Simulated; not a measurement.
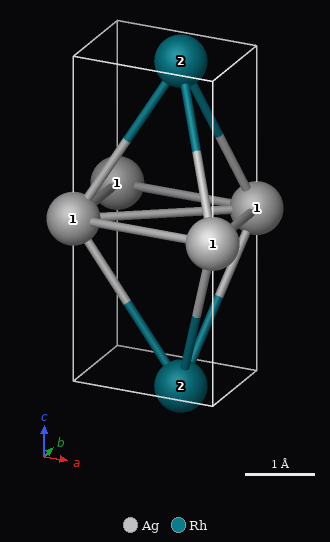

*The structure (ball-and-stick view of the cell of the calculation, seen slightly off an axis; atoms are numbered from 1 in the order of the input).*

Near neighbours in the crystal (not all of them lie inside the picture): Ag has 6 Ag at 2.78 Å and 6 Rh at 2.89 Å; Rh has 6 Ag at 2.89 Å and 6 Rh at 2.78 Å.

**Single-point calculation of AgRh**

The run: single-point calculation of AgRh (P-6m2, 2 atoms in the cell). Method and program: DFT, LDA, PAW with the program's default frozen-core files, scalar-relativistic.

The structure derives from a Materials Project entry. It belongs to a series of runs on one base structure; here: spiral at 0.167 of the way from GAMMA to K, PAW files. Figures and captions count atoms from 1; the log counts them from 0 in places.

The input
```yaml
crystal:
  lattice:
    - [2.7775881998, 0.0, 0.0]
    - [-1.3887940999, 2.4054619423, 0.0]
    - [0.0, 0.0, 4.808602]
  atoms:
    - { symbol: Ag, position: [0.0, 0.0, 0.5] }
    - { symbol: Rh, position: [0.6666666667, 0.3333333333, 0.0], spin: 0.3, spin_axis: [1.0, 0.0, 0.0] }
magnetization:
  noncollinear: true
  spin_spiral: { q: [0.0555555556, 0.0555555556, 0.0] }
kpoints:
  mp_grid: { grid: [18, 18, 6], shift: [0.5, 0.5, 0.0] }
scf:
  occupations: { method: fermi_dirac, width: 0.05 }
  lower_state_search: "off"
hamiltonian:
  xc: lda
  pseudopotentials: { kind: paw }
output:
  eigenvalues: false
```

Machine: 2 threads of Arm Neoverse V2, 24 GiB of memory available, shared host.

Launch command:
```bash
dft run input.yaml --threads 2 --pin off --max-ram 5120MiB --backend cpu --events-out ev --progress --plain --runs-dir out
```

What the program printed
```
settings of this run that can trade accuracy for cost: output.eigenvalues: false. Do not mix this run's numbers with those of runs without the same settings; the input reference describes each key
Engine: dft, aarch64-unknown-linux-gnu
Pseudopotentials: kind: paw
Pseudopotential: Ag, paw, valence charge 19, recommended cutoff 420 eV (normal), Ag.paw
Pseudopotential: Rh, paw, valence charge 17, recommended cutoff 420 eV (normal), Rh.paw
Functional definition: SPW92
  exchange = slater_x
  correlation = pw_c
Crystal: 2 atoms, lattice volume = 32.128 Å³
Basis set: ecut = 420 eV, 641 PW (Γ)
Bands: 44, of which v1, the nominal top of the filled ones, is band 36 counted from 1 (35 counted from 0)
Symmetry: 2 space group operations
k-points: 648 of 1944
Spin spiral: q = (0.0555555556, 0.0555555556, 0) of the reciprocal vectors; moments are told in the frame that turns with it, a site's in that at the site
Non-local potential: Ag, projectors of the file, l = 0: 3, l = 1: 2, l = 2: 2, l = 3: 1
Non-local potential: Rh, projectors of the file, l = 0: 3, l = 1: 2, l = 2: 2, l = 3: 1
PAW form: soft (Blöchl's): semilocal exchange-correlation on the pseudo side does not see the compensation charge
PAW frozen core: Ag, regenerated for the run's functional, and the local potential with it (the file was generated under x = pbe(κ = 0.804, μ = 0.2195149727645171), c = pbe(β = 0.06672455060314922))
PAW frozen core: Rh, regenerated for the run's functional, and the local potential with it (the file was generated under x = pbe(κ = 0.804, μ = 0.2195149727645171), c = pbe(β = 0.06672455060314922))
PAW one-centre angular grid: Ag, 590 points (default); XC on 64 Gauss nodes
PAW one-centre angular grid: Rh, 590 points (default); XC on 64 Gauss nodes
Initial density: superposition of atomic densities (chi_scale 0.1, normalization cell)
Starting moments: Σ|m| = 0.3 μB on 1 of 2 sites
Initial wavefunctions: pseudopotential atomic-orbital guess
Functional: x = slater, c = lda
SCF iter   1: F=—  HF=-13737.110006 eV  |F-HF|=—  |Δ(HF+E_count)|=         —  Δρ=1.04e-1  dr2=3.80e0  dr2_m=8.90e-3  ethr=3.10e-3  |M|=2.52e-1 ∫|m|=2.58e-1 μB  |m|>n=0.0e0 m-floor=0.0e0 τ_xc=8.8e-20  β_m=0.30  ⟨swp⟩=6.0  Hψ=96779  notcnv=0  defer=199
preconditioner: auto → Kerker (q_TF=auto, 2.781 Å⁻¹)  [metal: Δε(μ)=0.001 eV  Ē_g=8.526 eV  σ=0.050 eV  W_gap=0.01  n_scr=10 (ndim 8)  ℏωp=29.3 eV  f_vac=0.000  D(μ)=3.89/eV (n_scr^D=42)]
spin=Noncollinear: Kerker preconditioning applied to the charge; magnetization (m_x, m_y, m_z) channels mix plain (no charge-response kernel on spin).
SCF iter   2: F=—  HF=-13736.460728 eV  |F-HF|=—  |Δ(HF+E_count)|=   6.49e-1  Δρ=5.82e-2  dr2=1.22e0  dr2_m=4.54e-3  ethr=3.10e-3  |M|=2.42e-1 ∫|m|=2.50e-1 μB  |m|>n=0.0e0 m-floor=0.0e0 τ_xc=7.6e-20  β_m=0.30  ⟨swp⟩=2.1  Hψ=47675  notcnv=0  defer=1217
SCF iter   3: F=—  HF=-13736.127864 eV  |F-HF|=—  |Δ(HF+E_count)|=   3.33e-1  Δρ=2.02e-2  dr2=1.31e-1  dr2_m=2.30e-3  ethr=3.10e-3  |M|=2.30e-1 ∫|m|=2.41e-1 μB  |m|>n=0.0e0 m-floor=0.0e0 τ_xc=6.8e-20  β_m=0.30  ⟨swp⟩=2.0  Hψ=43759  notcnv=0  defer=1217
SCF iter   4: F=—  HF=-13736.107970 eV  |F-HF|=—  |Δ(HF+E_count)|=   1.99e-2  Δρ=1.39e-2  dr2=6.93e-2  dr2_m=1.33e-3  ethr=3.65e-4  |M|=2.26e-1 ∫|m|=2.38e-1 μB  |m|>n=0.0e0 m-floor=0.0e0 τ_xc=6.2e-20  β_m=0.30  ⟨swp⟩=1.7  Hψ=34472  notcnv=0  defer=1241
SCF iter   5: F=—  HF=-13736.094951 eV  |F-HF|=—  |Δ(HF+E_count)|=   1.30e-2  Δρ=4.24e-3  dr2=5.30e-3  dr2_m=7.98e-4  ethr=1.93e-4  |M|=2.24e-1 ∫|m|=2.36e-1 μB  |m|>n=0.0e0 m-floor=0.0e0 τ_xc=5.9e-20  β_m=0.30  ⟨swp⟩=2.2  Hψ=52038  notcnv=0  defer=1274
SCF iter   6: F=—  HF=-13736.093795 eV  |F-HF|=—  |Δ(HF+E_count)|=   1.16e-3  Δρ=2.78e-3  dr2=1.85e-3  dr2_m=4.98e-4  ethr=1.47e-5  |M|=2.21e-1 ∫|m|=2.33e-1 μB  |m|>n=0.0e0 m-floor=0.0e0 τ_xc=5.7e-20  β_m=0.30  ⟨swp⟩=1.0  Hψ=28014  notcnv=0  defer=1272
SCF iter   7: F=—  HF=-13736.093185 eV  |F-HF|=—  |Δ(HF+E_count)|=   6.10e-4  Δρ=2.09e-3  dr2=2.32e-4  dr2_m=3.25e-4  ethr=5.13e-6  |M|=2.18e-1 ∫|m|=2.30e-1 μB  |m|>n=0.0e0 m-floor=0.0e0 τ_xc=5.6e-20  β_m=0.30  ⟨swp⟩=2.5  Hψ=49682  notcnv=0  defer=1272
Mixer restart at iter 7: flushing history
spin-set hold released at iteration 7 (site moments contracting): the magnetisation degrees of freedom join the quasi-Newton model from the next iteration; the mixer history was flushed
SCF iter   8: F=—  HF=-13736.093228 eV  |F-HF|=—  |Δ(HF+E_count)|=   4.32e-5  Δρ=1.66e-3  dr2=1.14e-4  dr2_m=2.05e-4  ethr=6.44e-7  |M|=2.15e-1 ∫|m|=2.27e-1 μB  |m|>n=0.0e0 m-floor=0.0e0 τ_xc=5.5e-20  β_m=0.65  ⟨swp⟩=1.1  Hψ=29715  notcnv=0  defer=1239
SCF iter   9: F=—  HF=-13736.093303 eV  |F-HF|=—  |Δ(HF+E_count)|=   7.45e-5  Δρ=5.90e-4  dr2=1.33e-5  dr2_m=2.58e-5  ethr=3.16e-7  |M|=2.06e-1 ∫|m|=2.17e-1 μB  |m|>n=0.0e0 m-floor=0.0e0 τ_xc=5.1e-20  β_m=0.74  ⟨swp⟩=2.3  Hψ=45592  notcnv=0  defer=1239
SCF iter  10: F=—  HF=-13736.093312 eV  |F-HF|=—  |Δ(HF+E_count)|=   9.10e-6  Δρ=4.89e-4  dr2=3.83e-6  dr2_m=1.77e-5  ethr=3.69e-8  |M|=2.00e-1 ∫|m|=2.11e-1 μB  |m|>n=0.0e0 m-floor=0.0e0 τ_xc=4.7e-20  β_m=0.87  ⟨swp⟩=2.1  Hψ=44021  notcnv=0  defer=1239
SCF iter  11: F=—  HF=-13736.093332 eV  |F-HF|=—  |Δ(HF+E_count)|=   1.99e-5  Δρ=4.27e-4  dr2=1.31e-6  dr2_m=1.36e-5  ethr=1.07e-8  |M|=1.90e-1 ∫|m|=2.01e-1 μB  |m|>n=0.0e0 m-floor=0.0e0 τ_xc=4.1e-20  β_m=0.93  ⟨swp⟩=2.1  Hψ=43717  notcnv=0  defer=1239
SCF iter  12: F=—  HF=-13736.093345 eV  |F-HF|=—  |Δ(HF+E_count)|=   1.31e-5  Δρ=3.71e-4  dr2=7.43e-7  dr2_m=1.02e-5  ethr=3.65e-9  |M|=1.82e-1 ∫|m|=1.93e-1 μB  |m|>n=0.0e0 m-floor=0.0e0 τ_xc=3.9e-20  β_m=0.14  ⟨swp⟩=2.1  Hψ=50797  notcnv=0  defer=1237
SCF iter  13: F=—  HF=-13736.093353 eV  |F-HF|=—  |Δ(HF+E_count)|=   8.48e-6  Δρ=3.26e-4  dr2=5.42e-7  dr2_m=7.94e-6  ethr=2.06e-9  |M|=1.77e-1 ∫|m|=1.86e-1 μB  |m|>n=0.0e0 m-floor=0.0e0 τ_xc=3.7e-20  β_m=0.31  ⟨swp⟩=2.1  Hψ=50100  notcnv=0  defer=1237
SCF iter  14: F=—  HF=-13736.093372 eV  |F-HF|=—  |Δ(HF+E_count)|=   1.84e-5  Δρ=2.47e-4  dr2=2.38e-6  dr2_m=4.57e-6  ethr=1.51e-9  |M|=1.61e-1 ∫|m|=1.70e-1 μB  |m|>n=0.0e0 m-floor=0.0e0 τ_xc=3.1e-20  β_m=0.97  ⟨swp⟩=2.9  Hψ=55810  notcnv=0  defer=1237
SCF iter  15: F=—  HF=-13736.093389 eV  |F-HF|=—  |Δ(HF+E_count)|=   1.69e-5  Δρ=1.50e-4  dr2=1.40e-6  dr2_m=1.68e-6  ethr=1.51e-9  |M|=1.41e-1 ∫|m|=1.49e-1 μB  |m|>n=0.0e0 m-floor=0.0e0 τ_xc=2.2e-20  β_m=0.88  ⟨swp⟩=3.0  Hψ=59454  notcnv=0  defer=1237
SCF iter  16: F=—  HF=-13736.093399 eV  |F-HF|=—  |Δ(HF+E_count)|=   1.09e-5  Δρ=6.82e-5  dr2=1.66e-7  dr2_m=3.44e-7  ethr=1.51e-9  |M|=1.15e-1 ∫|m|=1.22e-1 μB  |m|>n=0.0e0 m-floor=0.0e0 τ_xc=1.5e-20  β_m=0.98  ⟨swp⟩=3.0  Hψ=59231  notcnv=0  defer=1237
SCF iter  17: F=—  HF=-13736.093403 eV  |F-HF|=—  |Δ(HF+E_count)|=   3.36e-6  Δρ=3.72e-5  dr2=1.54e-8  dr2_m=1.02e-7  ethr=2.78e-10  |M|=9.92e-2 ∫|m|=1.05e-1 μB  |m|>n=0.0e0 m-floor=0.0e0 τ_xc=1.2e-20  β_m=0.99  ⟨swp⟩=3.9  Hψ=81181  notcnv=0
iter 18 did not close the SCF: its close was put off for a magnetic moment that had not settled (scf_convergence_deferred on its scf_iter line)
SCF iter  18: F=-13736.093404 eV  HF=-13736.093404 eV  |F-HF|=2.85e-9  |Δ(HF+E_count)|=   1.16e-6  Δρ=2.12e-5  dr2=1.70e-8  dr2_m=3.32e-8  ethr=4.29e-11  |M|=8.86e-2 ∫|m|=9.35e-2 μB  |m|>n=0.0e0 m-floor=0.0e0 τ_xc=8.9e-21  β_m=1.00  ⟨swp⟩=4.0  Hψ=86636  notcnv=0
iter 19 did not close the SCF: its close was put off for a magnetic moment that had not settled (scf_convergence_deferred on its scf_iter line)
SCF iter  19: F=-13736.093405 eV  HF=-13736.093405 eV  |F-HF|=1.43e-9  |Δ(HF+E_count)|=   5.94e-7  Δρ=7.96e-6  dr2=3.64e-9  dr2_m=4.74e-9  ethr=4.29e-11  |M|=7.69e-2 ∫|m|=8.11e-2 μB  |m|>n=0.0e0 m-floor=0.0e0 τ_xc=6.6e-21  β_m=1.00  ⟨swp⟩=1.0  Hψ=105204  notcnv=0
iter 20 did not close the SCF: its close was put off for a magnetic moment that had not settled (scf_convergence_deferred on its scf_iter line)
SCF iter  20: F=-13736.093405 eV  HF=-13736.093405 eV  |F-HF|=4.11e-10  |Δ(HF+E_count)|=   1.06e-7  Δρ=1.78e-6  dr2=5.84e-10  dr2_m=2.60e-10  ethr=1.01e-11  |M|=7.03e-2 ∫|m|=7.41e-2 μB  |m|>n=0.0e0 m-floor=0.0e0 τ_xc=5.5e-21  β_m=1.00  ⟨swp⟩=1.0  Hψ=106923  notcnv=0
iter 21 did not close the SCF: its close was put off for a magnetic moment that had not settled (scf_convergence_deferred on its scf_iter line)
SCF iter  21: F=-13736.093405 eV  HF=-13736.093405 eV  |F-HF|=1.64e-11  |Δ(HF+E_count)|=   4.95e-9  Δρ=7.30e-7  dr2=3.82e-11  dr2_m=4.43e-11  ethr=1.62e-12  |M|=6.91e-2 ∫|m|=7.29e-2 μB  |m|>n=0.0e0 m-floor=0.0e0 τ_xc=5.5e-21  β_m=1.00  ⟨swp⟩=1.0  Hψ=98613  notcnv=0
SCF iter  22: F=-13736.093405 eV  HF=-13736.093405 eV  |F-HF|=3.64e-12  |Δ(HF+E_count)|=   1.18e-9  Δρ=1.69e-7  dr2=4.36e-12  dr2_m=2.53e-12  ethr=1.00e-12  |M|=6.83e-2 ∫|m|=7.21e-2 μB  |m|>n=0.0e0 m-floor=0.0e0 τ_xc=5.2e-21  ⟨swp⟩=1.0  Hψ=90531  notcnv=0
SCF 1 converged in 22 iterations: F = -13736.093405 eV  dr2 = 4.36e-12
  greatest PAW one-centre occupation: 1.002 electrons in one spin orbital (limit 2), on the Ag atom at site 0 (counted from 0), in its partial waves of l = 0
```

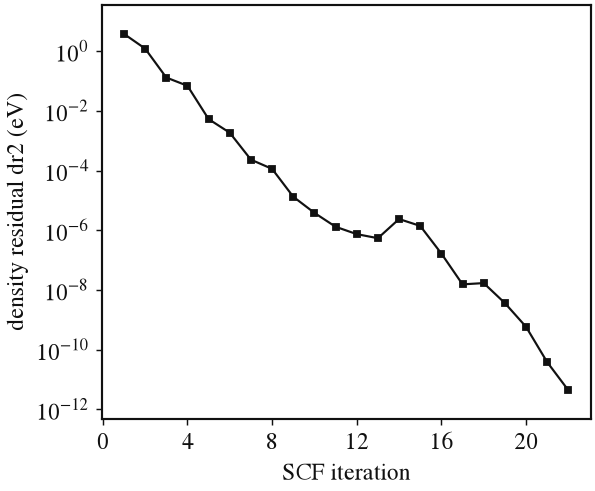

*Convergence of the self-consistent field: density residual dr2 against the SCF iteration.*

The residual comes down, with one marked jump up, by a factor of about 4, at step 14.

```
SCF converged after 22 iterations
Magnetization: |M| = 0.0683 μB,  M = (+0.0683, -0.0000, +0.0000) μB
Absolute magnetization: 0.0721 μB (∫|m|, with the PAW one-centre terms)
  site 0: m = (+0.0026, -0.0000, +0.0000) μB, |m| = 0.0026 μB  (R = 1.15 Å)
  site 1: m = (+0.0651, -0.0000, +0.0000) μB, |m| = 0.0651 μB  (R = 1.15 Å)
Free energy (F): -13736.093405 eV
Harris-Foulkes:  -13736.093405 eV  (|F-HF|=3.64e-12)
Internal energy: -13736.066134 eV  (E = F + TS)
E sigma→0 (E₀):  -13736.079769 eV
Entropy (-TS):   -0.027270 eV (-13.635 meV/atom)
Fermi energy:    17.744845 eV
--- Per-component energies (eV) ---
  E_band       = -365.341278
  E_kinetic    = 1098.442557
  E_local      = -3893.974245  (includes V_loc(G=0)·N_el)
  E_nonlocal   = 448.526051
  E_hartree    = 1590.092724
  E_xc         = -402.769121
  E_vxc        = -510.761780  (∫ρ·V_xc dr)
  E_paw        = -7234.497308  (= ΣΔE_a)
  E_vpaw       = -687.760392  (= ΣTr[D̂ρ^β])
  E_aug_tail   = 0.001058  (compensation charges beyond the density's cutoff)
  E_ewald      = -5343.235140
  E_core_change = 1.347290  (= ΣΔE_core)
  E_smearing   = -0.027270  (= −TS)
  E_closure    = -0.000000  (closes the sum)
  Σ components = -13736.093405   (vs F -13736.093405, Δ=0.00e0)
settings of this run that can trade accuracy for cost: output.eigenvalues: false. Do not mix this run's numbers with those of runs without the same settings; the input reference describes each key
```

Results in brief

| quantity | value |
| --- | --- |
| outcome | converged |
| space group (tolerance 0.01 Å) | P-6m2 (187) |
| electrons treated | 36 |
| free energy | −13736.0934 eV |
| Fermi energy | 17.745 eV |
| net moment of the cell | 0.07 μB |
| integrated absolute moment | 0.07 μB |
| wall time | 4.1 min (CPU time 8.2 min) |
| peak memory | 1.5 GiB |
